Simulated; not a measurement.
# Br_i in Li₆MgBr₈ by PBEsol and r²SCAN

A Br interstitial, placed in a void with 7 neighbours (Br_i) in Li₆MgBr₈ (Fm3̄m), in a supercell of 60 atoms, run with PBEsol and with r²SCAN, both on PBEsol geometries, the first with 2 × 2 × 2 k-points, the second with 1 × 1 × 1 k-points. Chemical potentials are those of the pure elements in each functional. For Br this is the Br-rich limit, where the defect costs the least; other conditions shift all charge states alike. Each panel has its own valence edge at zero. The table lists the levels that lie inside the gap in both.

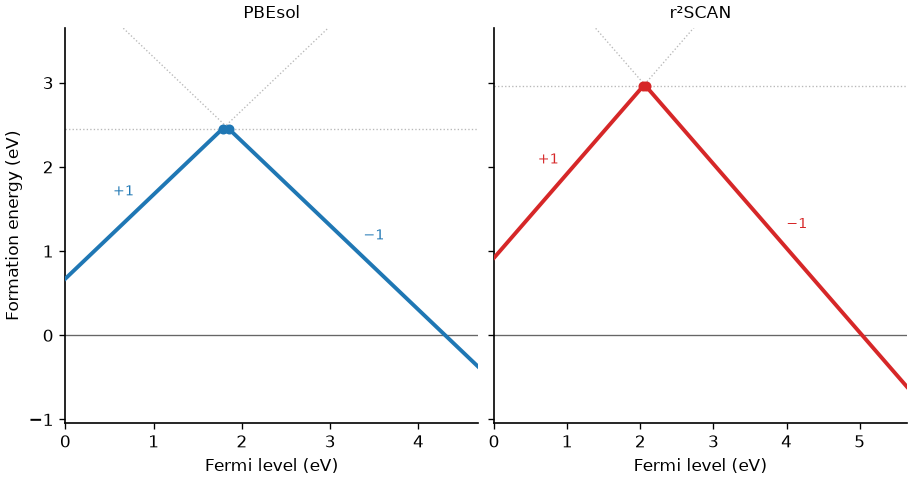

| level above the valence edge (eV) | PBEsol | r²SCAN |
| --- | --- | --- |
| ε(+1/0) | 1.78 | 2.04 |
| ε(0/−1) | 1.85 | 2.07 |
| gap | 4.68 | 5.65 |

The gap opens from 4.68 eV in PBEsol to 5.65 eV in r²SCAN. Through the gap the lowest state goes +1 → 0 → −1 in both. Of the levels inside both gaps, counted from each one's valence edge, ε(+1/0) moves the most, up by 0.26 eV. Under these conditions the neutral defect costs 2.45 eV in PBEsol and 2.96 eV in r²SCAN. The k-points differ too, so differences of a tenth of an eV needn't come from the functional. Charge states from +1 to −1 were run. Only this site was run; in some charge states another one may be lower. Where a line runs below zero the crystal would take up the defect until the Fermi level has moved. Dotted lines continue the other charge states. Whether Li₆MgBr₈ takes this structure at room conditions isn't tested here.

Values given without a source come from calculations.

Wall times in the study that this comes from, which may hold more runs than are used here, all on 4 threads of Arm Neoverse V1, shared host:

| run | level | formula | atoms | charge | k-mesh | cutoff | runs | wall time |
| --- | --- | --- | --- | --- | --- | --- | --- | --- |
| relaxation of atoms | PBEsol | Li24Mg4Br33 | 61 | -1 to +1 | 1×1×1 | 420 eV | 2 | 83 s to 3.1 min each |
| relaxation of atoms | PBEsol, spin-polarised | Li24Mg4Br33 | 61 | 0 to +1 | 1×1×1 | 420 eV | 2 | 5.3 to 5.4 min each |
| relaxation of atoms | PBEsol | Li6MgBr8 | 60 | 0 | 1×1×1 | 420 eV | 1 | 18 s |
| SCF and bands | PBEsol | Li6MgBr8 | 15 | 0 | 5×5×5 | 420 eV | 2 | 22 s each |
| SCF, from a saved state | PBEsol | Li24Mg4Br33 | 61 | -1 to +1 | 2×2×2 | 420 eV | 2 | 1.9 to 2.2 min each |
| SCF, from a saved state | PBEsol, spin-polarised | Li24Mg4Br33 | 61 | 0 | 2×2×2 | 420 eV | 3 | 3.8 to 5.4 min each |
| SCF and fields at the nuclei, from a saved state | PBEsol, spin-polarised | Li24Mg4Br33 | 61 | 0 to +1 | 2×2×2 | 420 eV | 2 | 4.2 min each |
| SCF | PBEsol | Li6MgBr8 | 60 | 0 | 2×2×2 | 420 eV | 1 | 16 s |
| place-levels (post-processing) | PBEsol | Li24Mg4Br33 | 61 | 0 | – | – | 1 | 0.56 s |
| SCF | r2SCAN | Li24Mg4Br33 | 61 | -1 to +1 | 1×1×1 | 500 eV | 2 | 44 to 49 s each |
| SCF and fields at the nuclei | r2SCAN, spin-polarised | Li24Mg4Br33 | 61 | 0 to +1 | 1×1×1 | 500 eV | 2 | 2.4 to 2.5 min each |
| SCF | r2SCAN | Li6MgBr8 | 60 | 0 | 1×1×1 | 500 eV | 1 | 26 s |
| SCF and bands | r2SCAN | Li6MgBr8 | 15 | 0 | 5×5×5 | 500 eV | 1 | 37 s |
| place-levels (post-processing) | r2SCAN | Li24Mg4Br33 | 61 | 0 | – | – | 1 | 0.36 s |

Each time is that of one step. Some steps read the files of earlier runs, which need not all be listed here.
